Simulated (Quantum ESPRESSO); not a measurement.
## BaMn2As2: which magnetic order is lowest

A self-consistent run ends on one state, which hangs on the start. Several orders of BaMn2As2 are started in Quantum ESPRESSO and their energies compared.

Method: PBEsol; plane waves with GBRV 1.5 PBEsol potentials, no spin-orbit coupling, in Quantum ESPRESSO 7.5.

**Measured values to reproduce.**

“Large resistivity change and phase transition in LiMnAs” (2013, arxiv:1307.6404) quotes from earlier work for BaMn2As2 (literature value, 10 K): moment (local moment per Mn) 3.88 μB [literature value quoted in the paper's theory part].

This is a report of a sequence of runs, with most program output left out.

## (1) Starting point

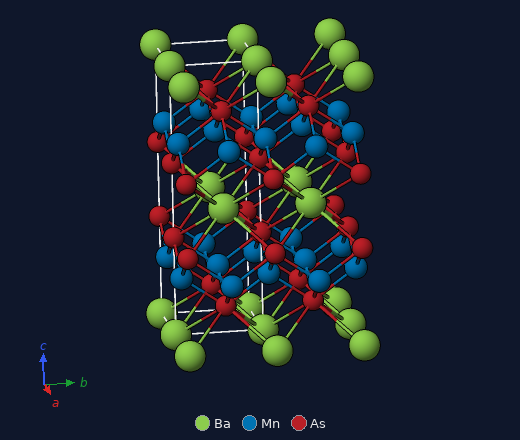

Start, viewed slightly off an axis; barium green, manganese blue, arsenic red. 2×2×1 cells are drawn. This picture shows the conventional cell, with its axes. Some periodic images of atoms are drawn too.

The cell comes from Materials Project 2023-11-01, a database of computed structures, and need not be the stable phase.

## (2) Start 1: ferro ++

The signs are those of the starting moments on the seeded atoms, the atoms that are given a moment.

Input file pw.in:

```
&CONTROL
  calculation = 'scf'
  prefix = 'pwscf'
  outdir = './tmp'
  pseudo_dir = './pseudo'
  disk_io = 'nowf'
/
&SYSTEM
  ibrav = 0
  celldm(1) = 8
  nat = 5
  ntyp = 3
  ecutwfc = 40
  ecutrho = 280
  nbnd = 38
  occupations = 'smearing'
  smearing = 'fd'
  degauss = 0.00367493
  nspin = 2
  starting_magnetization(1) = 0
  starting_magnetization(2) = 0.2333
  starting_magnetization(3) = 0
/
&ELECTRONS
  conv_thr = 1d-08
  electron_maxstep = 150
  mixing_beta = 0.3
/
ATOMIC_SPECIES
Ba    137.3270 ba_pbesol_v1.uspp.F.UPF
Mn     54.9380 mn_pbesol_v1.5.uspp.F.UPF
As     74.9216 as_pbesol_v1.uspp.F.UPF
CELL_PARAMETERS alat
  -0.5035741596993    0.5035741596993    1.5803981602362
   0.5035741596993   -0.5035741596993    1.5803981602362
   0.5035741596993    0.5035741596993   -1.5803981602362
ATOMIC_POSITIONS crystal
Ba      0.0000000000    0.0000000000    0.0000000000
Mn      0.7500000000    0.2500000000    0.5000000000
Mn      0.2500000000    0.7500000000    0.5000000000
As      0.6380767200    0.6380767200    0.0000000000
As      0.3619232800    0.3619232800    0.0000000000
K_POINTS automatic
12 12 12 0 0 0
```

The run is started by

```
OMP_NUM_THREADS=1 mpirun -n 4 pw.x -nk 4 -in pw.in > pw.out
```

Elapsed: 11 min, on 4 MPI ranks of Intel Xeon at 2.70GHz, shared host; peak memory 1.6 GiB.

Spin moment in the atom's sphere by atom:

```
atom  spin moment in the atom's sphere (μB)
 Ba1                                   0.05
 Mn2                                   3.63
 Mn3                                   3.63
 As4                                  -0.06
 As5                                  -0.06
```

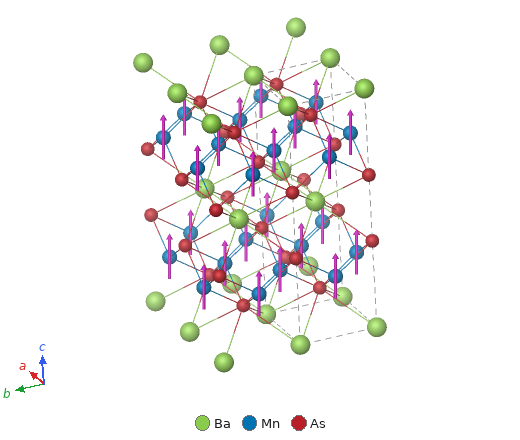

Spin moment in the atom's sphere as arrows, the longest 3.63 μB. Up and down stand for the sign. Arrows give size and sign along the axis of quantisation, drawn up and down the page. 2×2×1 conventional cells are drawn. Some periodic images of atoms are drawn too.

Read from the output:

* smearing term TS: 0.03749 eV
* magnetization: 7.862 μB
* absolute magnetization: 8.239 μB
* final state: ferromagnetic

## (3) Run 2, typed as antiferro +−

pw.in, as its differences from that of step 2:

```diff
@@ -11,6 +11,6 @@
   nat = 5
-  ntyp = 3
+  ntyp = 4
   ecutwfc = 40
   ecutrho = 280
-  nbnd = 38
+  nbnd = 34
   occupations = 'smearing'
@@ -21,3 +21,4 @@
   starting_magnetization(2) = 0.2333
-  starting_magnetization(3) = 0
+  starting_magnetization(3) = -0.2333
+  starting_magnetization(4) = 0
 /
@@ -30,3 +31,4 @@
 Ba    137.3270 ba_pbesol_v1.uspp.F.UPF
-Mn     54.9380 mn_pbesol_v1.5.uspp.F.UPF
+Mn1    54.9380 mn_pbesol_v1.5.uspp.F.UPF
+Mn2    54.9380 mn_pbesol_v1.5.uspp.F.UPF
 As     74.9216 as_pbesol_v1.uspp.F.UPF
@@ -38,4 +40,4 @@
 Ba      0.0000000000    0.0000000000    0.0000000000
-Mn      0.7500000000    0.2500000000    0.5000000000
-Mn      0.2500000000    0.7500000000    0.5000000000
+Mn1     0.7500000000    0.2500000000    0.5000000000
+Mn2     0.2500000000    0.7500000000    0.5000000000
 As      0.6380767200    0.6380767200    0.0000000000
```

Run time: 11 min. Hardware: 4 MPI ranks; peak memory 1.5 GiB.

Spin moment in the atom's sphere by atom:

```csv
atom,spin moment in the atom's sphere (μB)
Ba1,0.00
Mn2,3.70
Mn3,-3.70
As4,0.00
As5,0.00
```

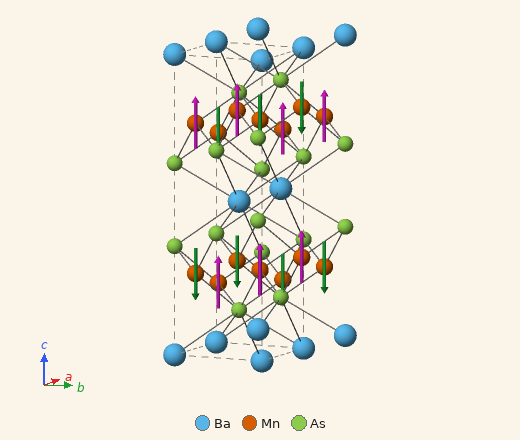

Spin moment in the atom's sphere as arrows, the longest 3.70 μB. Up and down stand for the sign. Arrows give size and sign along the axis of quantisation, drawn up and down the page. The two directions have two colours. 2×1×1 conventional cells are drawn. Some periodic images of atoms are drawn too.

Read from the output:

- smearing term TS: 9.48e-4 eV
- magnetization: 0 μB
- absolute magnetization: 8.263 μB
- final state: antiferromagnetic

## (4) Ranking

An order is kept where moments of 0.15 μB or more survive with the typed signs; meshes match where a doubled cell samples the same k points as the first cell.

Orders:

```csv
start,final state,typed order kept,energy over the lowest (meV a seeded atom),largest site moment (μB),net moment (μB a cell of the first run),mesh matched,CPU time (s)
ferro ++,ferromagnetic,yes,373.9,3.633,7.862,yes,2754
antiferro +-,antiferromagnetic,yes,0,3.699,0,yes,2541
```

## (5) Outcome

| Property | Result |
| --- | --- |
| lowest state found | antiferromagnetic (from antiferro +-) |
| largest site moment | 3.70 μB |
| next state with moments | ferromagnetic, 374 meV a seeded atom higher |

**Reading.** Only these 2 starts were compared; other wavevectors, canted and longer-period orders were not. A computed site moment is spin alone and hangs on the region that is counted: the program's spheres do not touch and miss the tail of the moment. Measured moments hold any orbital part as well, and belong to the order of the sample, which need not be the order of this run.

Comparison with the measured values:

| quantity | measured | in the sphere |
| --- | --- | --- |
| moment (Mn) (μB) | 3.88 | 3.70 (-4.7 %) |

Measured values from arxiv:1307.6404 (2013).

How well it matches: The moment is off by -4.7 %. No cell relaxation is part of this session.

[Logs and program files are shortened in this print: banners, set-up blocks, solver, clock and traceback lines can be left out without a mark of their own.]

[Logs are printed without paths, hosts, clocks, repeated set-up lines and the standing remarks that a program may print on its own settings, such as how far it seeks lower states.]

[Hosts, paths, dates, database ids (printed as entryN), source tags and the programs' standing remarks are cut or masked in the printed files.]

[Where a cell is said to come from a database of computed structures, the database is the Materials Project.]
